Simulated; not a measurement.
## Run report: MgO, geometry relaxation (part 1 of 2)

The run: geometry relaxation of MgO (2 atoms in the cell). Method and program: DFT LDA, scalar-relativistic, plane waves, PAW, no spin polarisation.

The structure derives from an entry of the Crystallography Open Database. It belongs to a series of runs on one base structure; here: relaxed at 30 GPa. Figures and captions count atoms from 1; the log counts them from 0 in places.

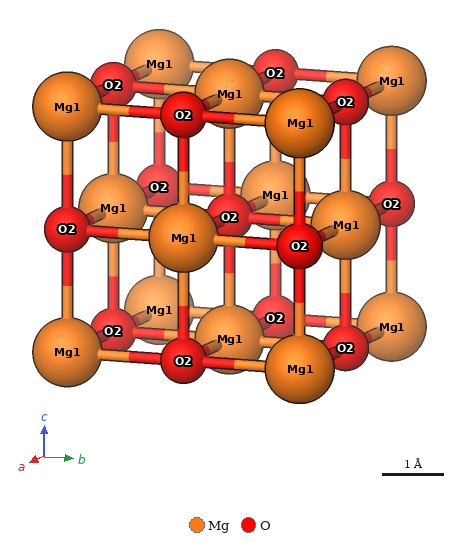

Figure 1. The starting structure (ball-and-stick view of the cell 4 times as large as that of the calculation, set on its symmetry axes, seen slightly off an axis; atoms are numbered from 1 in the order of the input).

### Input
```yaml
crystal:
  lattice:
    - [0.0, 2.0795508132, 2.0795508132]
    - [2.0795508132, 0.0, 2.0795508132]
    - [2.0795508132, 2.0795508132, 0.0]
  atoms:
    - { symbol: Mg, position: [0.0, 0.0, 0.0] }
    - { symbol: O, position: [0.5, 0.5, 0.5] }
basis:
  ecutwfc: 420
kpoints:
  mp_grid: { grid: [10, 10, 10] }
hamiltonian:
  xc: lda
scf:
  occupations: { method: fixed }
output:
  forces: true
  stress: true
  eigenvalues: true
relax:
  adjacent_minimum: "off"
  f_tol: 0.001
  max_steps: 60
  cell: { stress_tol: 0.02, p_target: 30.0 }
```

Run on 1 thread of Intel Xeon (Sapphire Rapids), 32 GiB of memory available, shared host.

Run as:
```bash
dft run input.yaml --threads 1 --pin off --max-ram 3072MiB --backend cpu --events-out ev --progress --plain --runs-dir out
```

### Output
```
Engine: dft, x86_64-unknown-linux-gnu
Pseudopotentials: kind: paw
Pseudopotential: Mg, paw, valence charge 10, recommended cutoff 420 eV (normal), Mg.paw
Pseudopotential: O, paw, valence charge 6, recommended cutoff 420 eV (normal), O.paw
Functional definition: SPW92
  exchange = slater_x
  correlation = pw_c
Crystal: 2 atoms, lattice volume = 17.986 Å³
Basis set: ecut = 420 eV, 339 PW (Γ)
Bands: 12, of which v1, the nominal top of the filled ones, is band 8 counted from 1 (7 counted from 0)
Symmetry: 48 space group operations
Space group: Fm-3m (ITA 225), of the structure as read, at distance tolerance 2.6e-5 Å
k-points: 47 of 1000
Non-local potential: Mg, projectors of the file, l = 0: 3, l = 1: 2, l = 2: 1
Non-local potential: O, projectors of the file, l = 0: 2, l = 1: 2, l = 2: 1
PAW form: soft (Blöchl's): semilocal exchange-correlation on the pseudo side does not see the compensation charge
PAW frozen core: Mg, regenerated for the run's functional, and the local potential with it (the file was generated under x = pbe(κ = 0.804, μ = 0.2195149727645171), c = pbe(β = 0.06672455060314922))
PAW frozen core: O, regenerated for the run's functional, and the local potential with it (the file was generated under x = pbe(κ = 0.804, μ = 0.2195149727645171), c = pbe(β = 0.06672455060314922))
PAW one-centre angular grid: Mg, 110 points (default); XC on 64 Gauss nodes
PAW one-centre angular grid: O, 110 points (default); XC on 64 Gauss nodes
Initial density: superposition of atomic densities (neutral atoms: chi_scale 0, normalization atom), corrected by the library's trained network
Initial wavefunctions: pseudopotential atomic-orbital guess
Functional: x = slater, c = lda
SCF iter   1: F=—  HF=-2460.083347 eV  |F-HF|=—  |Δ(HF+E_count)|=         —  Δρ=1.80e-2  dr2=4.59e-2  ethr=1.77e-3  ⟨swp⟩=4.7  Hψ=2968  notcnv=0  defer=80
preconditioner: auto → none  [insulator: Δε(μ)=4.883 eV  Ē_g=18.541 eV  n_scr=8 (ndim 8)  ℏωp=24.8 eV  f_vac=0.000  ε∞_Penn≈2.8]
SCF iter   2: F=—  HF=-2460.068442 eV  |F-HF|=—  |Δ(HF+E_count)|=   1.49e-2  Δρ=8.92e-3  dr2=7.39e-3  ethr=2.87e-4  ⟨swp⟩=2.5  Hψ=1184  notcnv=0  defer=91
SCF iter   3: F=—  HF=-2460.065733 eV  |F-HF|=—  |Δ(HF+E_count)|=   2.71e-3  Δρ=1.95e-3  dr2=3.80e-4  ethr=4.62e-5  ⟨swp⟩=2.0  Hψ=828  notcnv=0  defer=92
SCF iter   4: F=—  HF=-2460.065516 eV  |F-HF|=—  |Δ(HF+E_count)|=   2.17e-4  Δρ=4.20e-4  dr2=1.39e-5  ethr=2.37e-6  ⟨swp⟩=2.1  Hψ=962  notcnv=0  defer=83
SCF iter   5: F=—  HF=-2460.065511 eV  |F-HF|=—  |Δ(HF+E_count)|=   5.32e-6  Δρ=2.54e-5  dr2=7.26e-8  ethr=8.71e-8  ⟨swp⟩=2.0  Hψ=884  notcnv=0
SCF iter   6: F=-2460.065510 eV  HF=-2460.065510 eV  |F-HF|=1.31e-10  |Δ(HF+E_count)|=   2.35e-8  Δρ=2.31e-6  dr2=5.10e-10  ethr=4.54e-10  ⟨swp⟩=3.7  Hψ=2746  notcnv=0
SCF 1 converged in 6 iterations: F = -2460.065510 eV  dr2 = 5.10e-10
  greatest PAW one-centre occupation: 1.000 electrons in one spin orbital (limit 2), on the Mg atom at site 0 (counted from 0), in its partial waves of l = 1
relax step   1: F+E_penalty+E_count = -2460.06551050 eV  Δ(F+E_penalty+E_count) = +0.000e0 eV  max|allowed force component| = 1.075e-29 eV/Å  Δτ_max = 0.0000 Å  P = -0.001 GPa  Ω = 17.986 Å³  (6 SCF iters, dr2 threshold 1.00e-7 eV, accepted)
Crystal: 2 atoms, lattice volume = 16.762 Å³
Basis set: ecut = 420 eV, 331 PW (Γ)
Initial density: handed on by an earlier stage of this run
Initial wavefunctions: those handed on with the density
iter 1 solved again at ethr=5.99e-5 eV; its pass at ethr=3.10e-3 eV (dr2=9.59e-3 eV) is discarded
SCF iter   1: F=—  HF=-2460.022782 eV  |F-HF|=—  |Δ(HF+E_count)|=         —  Δρ=8.72e-3  dr2=9.62e-3  ethr=5.99e-5  ⟨swp⟩=1.0  Hψ=3564  notcnv=0  defer=7
preconditioner: auto → none  [insulator: Δε(μ)=5.846 eV  Ē_g=19.568 eV  n_scr=8 (ndim 8)  ℏωp=25.7 eV  f_vac=0.000  ε∞_Penn≈2.7]
SCF iter   2: F=—  HF=-2460.020107 eV  |F-HF|=—  |Δ(HF+E_count)|=   2.67e-3  Δρ=3.91e-3  dr2=1.56e-3  ethr=5.99e-5  ⟨swp⟩=2.0  Hψ=843  notcnv=0  defer=91
SCF iter   3: F=—  HF=-2460.019614 eV  |F-HF|=—  |Δ(HF+E_count)|=   4.94e-4  Δρ=1.10e-3  dr2=1.02e-4  ethr=9.76e-6  ⟨swp⟩=2.0  Hψ=824  notcnv=0  defer=92
SCF iter   4: F=—  HF=-2460.019592 eV  |F-HF|=—  |Δ(HF+E_count)|=   2.12e-5  Δρ=1.96e-4  dr2=2.78e-6  ethr=6.35e-7  ⟨swp⟩=2.4  Hψ=877  notcnv=0  defer=34
SCF iter   5: F=-2460.019592 eV  HF=-2460.019592 eV  |F-HF|=8.16e-9  |Δ(HF+E_count)|=   1.75e-7  Δρ=1.51e-5  dr2=1.40e-8  ethr=1.25e-9  ⟨swp⟩=6.2  Hψ=3141  notcnv=0
SCF 2 converged in 5 iterations: F = -2460.019592 eV  dr2 = 1.40e-8
  greatest PAW one-centre occupation: 1.001 electrons in one spin orbital (limit 2), on the Mg atom at site 0 (counted from 0), in its partial waves of l = 1
relax step   2: F+E_penalty+E_count = -2460.01959213 eV  Δ(F+E_penalty+E_count) = +4.592e-2 eV  max|allowed force component| = 2.399e-30 eV/Å  Δτ_max = 0.0000 Å  P = +14.595 GPa  Ω = 16.762 Å³  energy of the carried Pulay correction = +6.803e-3 eV  (5 SCF iters, dr2 threshold 2.00e-7 eV, accepted)
Crystal: 2 atoms, lattice volume = 15.641 Å³
iter 1 solved again at ethr=7.61e-5 eV; its pass at ethr=3.10e-3 eV (dr2=1.22e-2 eV) is discarded
SCF iter   1: F=—  HF=-2459.867160 eV  |F-HF|=—  |Δ(HF+E_count)|=         —  Δρ=1.02e-2  dr2=1.22e-2  ethr=7.61e-5  ⟨swp⟩=1.0  Hψ=3558  notcnv=0  defer=7
preconditioner: auto → none  [insulator: Δε(μ)=6.661 eV  Ē_g=20.439 eV  n_scr=0 (ndim 8)  ℏωp=26.6 eV  f_vac=0.000  ε∞_Penn≈2.7]
SCF iter   2: F=—  HF=-2459.863523 eV  |F-HF|=—  |Δ(HF+E_count)|=   3.64e-3  Δρ=4.24e-3  dr2=1.61e-3  ethr=7.61e-5  ⟨swp⟩=2.1  Hψ=844  notcnv=0  defer=92
SCF iter   3: F=—  HF=-2459.862961 eV  |F-HF|=—  |Δ(HF+E_count)|=   5.62e-4  Δρ=1.08e-3  dr2=8.58e-5  ethr=1.01e-5  ⟨swp⟩=2.0  Hψ=828  notcnv=0  defer=92
SCF iter   4: F=—  HF=-2459.862928 eV  |F-HF|=—  |Δ(HF+E_count)|=   3.28e-5  Δρ=1.75e-4  dr2=1.86e-6  ethr=5.36e-7  ⟨swp⟩=2.6  Hψ=967  notcnv=0  defer=47
SCF iter   5: F=-2459.862928 eV  HF=-2459.862928 eV  |F-HF|=6.80e-9  |Δ(HF+E_count)|=   3.67e-7  Δρ=1.28e-5  dr2=8.91e-9  ethr=1.25e-9  ⟨swp⟩=6.1  Hψ=3062  notcnv=0
SCF 3 converged in 5 iterations: F = -2459.862928 eV  dr2 = 8.91e-9
relax step   3: F+E_penalty+E_count = -2459.86292757 eV  Δ(F+E_penalty+E_count) = +1.567e-1 eV  max|allowed force component| = 3.063e-29 eV/Å  Δτ_max = 0.0000 Å  P = +33.027 GPa  Ω = 15.641 Å³  energy of the carried Pulay correction = +1.348e-2 eV  (5 SCF iters, dr2 threshold 2.00e-7 eV, accepted)
Crystal: 2 atoms, lattice volume = 15.814 Å³
iter 1 solved again at ethr=2.51e-6 eV; its pass at ethr=3.10e-3 eV (dr2=4.02e-4 eV) is discarded
SCF iter   1: F=—  HF=-2459.896047 eV  |F-HF|=—  |Δ(HF+E_count)|=         —  Δρ=1.77e-3  dr2=3.79e-4  ethr=2.51e-6  ⟨swp⟩=1.9  Hψ=3147  notcnv=0  defer=74
preconditioner: auto → none  [insulator: Δε(μ)=6.443 eV  Ē_g=20.221 eV  n_scr=8 (ndim 8)  ℏωp=26.4 eV  f_vac=0.000  ε∞_Penn≈2.7]
SCF iter   2: F=—  HF=-2459.895936 eV  |F-HF|=—  |Δ(HF+E_count)|=   1.11e-4  Δρ=7.51e-4  dr2=5.12e-5  ethr=2.37e-6  ⟨swp⟩=2.0  Hψ=836  notcnv=0  defer=81
SCF iter   3: F=—  HF=-2459.895919 eV  |F-HF|=—  |Δ(HF+E_count)|=   1.75e-5  Δρ=1.72e-4  dr2=2.21e-6  ethr=3.20e-7  ⟨swp⟩=2.0  Hψ=757  notcnv=0  defer=7
SCF iter   4: F=-2459.895917 eV  HF=-2459.895918 eV  |F-HF|=1.53e-8  |Δ(HF+E_count)|=   1.08e-6  Δρ=2.57e-5  dr2=4.00e-8  ethr=1.25e-9  ⟨swp⟩=6.0  Hψ=3048  notcnv=0
SCF 4 converged in 4 iterations: F = -2459.895917 eV  dr2 = 4.00e-8
relax step   4: F+E_penalty+E_count = -2459.89591749 eV  Δ(F+E_penalty+E_count) = -3.299e-2 eV  max|allowed force component| = 5.826e-30 eV/Å  Δτ_max = 0.0000 Å  P = +29.775 GPa  Ω = 15.814 Å³  energy of the carried Pulay correction = +1.241e-2 eV  (4 SCF iters, dr2 threshold 2.00e-7 eV, accepted)
Crystal: 2 atoms, lattice volume = 15.802 Å³
iter 1 solved again at ethr=1.13e-8 eV; its pass at ethr=3.10e-3 eV (dr2=1.81e-6 eV) is discarded
SCF iter   1: F=—  HF=-2459.893724 eV  |F-HF|=—  |Δ(HF+E_count)|=         —  Δρ=1.23e-4  dr2=1.73e-6  ethr=1.13e-8  ⟨swp⟩=1.8  Hψ=3097  notcnv=0
preconditioner: auto → none  [insulator: Δε(μ)=6.466 eV  Ē_g=20.243 eV  n_scr=8 (ndim 8)  ℏωp=26.4 eV  f_vac=0.000  ε∞_Penn≈2.7]
SCF iter   2: F=—  HF=-2459.893723 eV  |F-HF|=—  |Δ(HF+E_count)|=   4.85e-7  Δρ=4.83e-5  dr2=2.41e-7  ethr=1.08e-8  ⟨swp⟩=2.0  Hψ=746  notcnv=0
SCF iter   3: F=-2459.893723 eV  HF=-2459.893723 eV  |F-HF|=2.43e-9  |Δ(HF+E_count)|=   8.26e-8  Δρ=3.57e-6  dr2=1.31e-9  ethr=7.92e-10  ⟨swp⟩=5.0  Hψ=2602  notcnv=0
SCF 5 converged in 3 iterations: F = -2459.893723 eV  dr2 = 1.31e-9
relax step   5: F+E_penalty+E_count = -2459.89372339 eV  Δ(F+E_penalty+E_count) = +2.194e-3 eV  max|allowed force component| = 3.583e-30 eV/Å  Δτ_max = 0.0000 Å  P = +29.996 GPa  Ω = 15.802 Å³  energy of the carried Pulay correction = +1.249e-2 eV  (3 SCF iters, dr2 threshold 1.27e-7 eV, accepted)
Initial wavefunctions: pseudopotential atomic-orbital guess (no wavefunctions were taken with the density)
iter 1 solved again at ethr=1.11e-7 eV; its pass at ethr=3.10e-3 eV (dr2=1.78e-5 eV) is discarded
SCF iter   1: F=—  HF=-2459.887489 eV  |F-HF|=—  |Δ(HF+E_count)|=         —  Δρ=9.53e-4  dr2=1.93e-5  ethr=1.11e-7  ⟨swp⟩=2.2  Hψ=4368  notcnv=0  defer=89
preconditioner: auto → none  [insulator: Δε(μ)=6.465 eV  Ē_g=20.242 eV  n_scr=8 (ndim 8)  ℏωp=26.4 eV  f_vac=0.000  ε∞_Penn≈2.7]
SCF iter   2: F=—  HF=-2459.887490 eV  |F-HF|=—  |Δ(HF+E_count)|=   7.10e-7  Δρ=4.39e-4  dr2=5.70e-6  ethr=1.11e-7  ⟨swp⟩=2.0  Hψ=748  notcnv=0  defer=62
SCF iter   3: F=—  HF=-2459.887491 eV  |F-HF|=—  |Δ(HF+E_count)|=   9.60e-7  Δρ=1.84e-4  dr2=9.80e-7  ethr=3.57e-8  ⟨swp⟩=2.0  Hψ=654  notcnv=0  defer=6
SCF iter   4: F=—  HF=-2459.887489 eV  |F-HF|=—  |Δ(HF+E_count)|=   1.44e-6  Δρ=1.10e-5  dr2=4.38e-9  ethr=6.12e-9  ⟨swp⟩=2.0  Hψ=752  notcnv=0
SCF iter   5: F=—  HF=-2459.887489 eV  |F-HF|=—  |Δ(HF+E_count)|=   1.28e-9  Δρ=5.50e-7  dr2=1.75e-11  ethr=2.74e-11  ⟨swp⟩=1.0  Hψ=565  notcnv=0
SCF iter   6: F=-2459.887489 eV  HF=-2459.887489 eV  |F-HF|=0.00e0  |Δ(HF+E_count)|=  7.73e-12  Δρ=3.57e-8  dr2=7.68e-14  ethr=1.00e-12  ⟨swp⟩=6.1  Hψ=2717  notcnv=0
SCF 6 converged in 6 iterations: F = -2459.887489 eV  dr2 = 7.68e-14
relax step   6: F+E_penalty+E_count = -2459.88748937 eV  Δ(F+E_penalty+E_count) = +6.234e-3 eV  max|allowed force component| = 3.796e-30 eV/Å  Δτ_max = 0.0000 Å  P = +29.210 GPa  Ω = 15.802 Å³  stress off target by 7.90e-1 GPa  SCF on the basis re-selected at this cell (its energy is not comparable with the rows above)  (6 SCF iters)
basis re-selected at this cell: Δ(F+E_penalty+E_count) = +6.234e-3 eV, ΔP = -0.786 GPa vs the last step (what re-selecting the basis moved, of the pressure what is left beyond the Pulay correction that the steps carried, after the strain that the cell walked since its last selection, with what the two solves' SCF thresholds leave and, on support functions, any second-order correction that the steps lacked; it is no measure of the basis error at this ecutwfc). This SCF's stress stands 7.90e-1 GPa from its target on what of the cell is left free (relax.cell.stress_tol is 2.00e-2 GPa) and its largest allowed force component is 3.80e-30 eV/Å (relax.f_tol is 1.00e-3 eV/Å): not within both, so this SCF does not close the relaxation
Crystal: 2 atoms, lattice volume = 15.759 Å³
iter 1 solved again at ethr=1.53e-7 eV; its pass at ethr=3.10e-3 eV (dr2=2.45e-5 eV) is discarded
SCF iter   1: F=—  HF=-2459.879726 eV  |F-HF|=—  |Δ(HF+E_count)|=         —  Δρ=4.41e-4  dr2=2.32e-5  ethr=1.53e-7  ⟨swp⟩=1.9  Hψ=3104  notcnv=0
preconditioner: auto → none  [insulator: Δε(μ)=6.502 eV  Ē_g=20.280 eV  n_scr=8 (ndim 8)  ℏωp=26.5 eV  f_vac=0.000  ε∞_Penn≈2.7]
SCF iter   2: F=—  HF=-2459.879719 eV  |F-HF|=—  |Δ(HF+E_count)|=   6.83e-6  Δρ=1.86e-4  dr2=3.14e-6  ethr=1.45e-7  ⟨swp⟩=2.0  Hψ=746  notcnv=0
SCF iter   3: F=—  HF=-2459.879718 eV  |F-HF|=—  |Δ(HF+E_count)|=   1.08e-6  Δρ=4.43e-5  dr2=1.39e-7  ethr=1.25e-9  ⟨swp⟩=5.1  Hψ=3165  notcnv=0
SCF iter   4: F=-2459.879718 eV  HF=-2459.879718 eV  |F-HF|=1.18e-9  |Δ(HF+E_count)|=   5.95e-8  Δρ=6.66e-6  dr2=2.76e-9  ethr=8.67e-10  ⟨swp⟩=5.0  Hψ=2292  notcnv=0
SCF 7 converged in 4 iterations: F = -2459.879718 eV  dr2 = 2.76e-9
```

Cost: the LDA cell relaxation behind this (2 atoms in its input) took 4.5 s of wall time on one thread of Intel Xeon Platinum 8488C (Sapphire Rapids). The machine was shared, and the program was a development build.
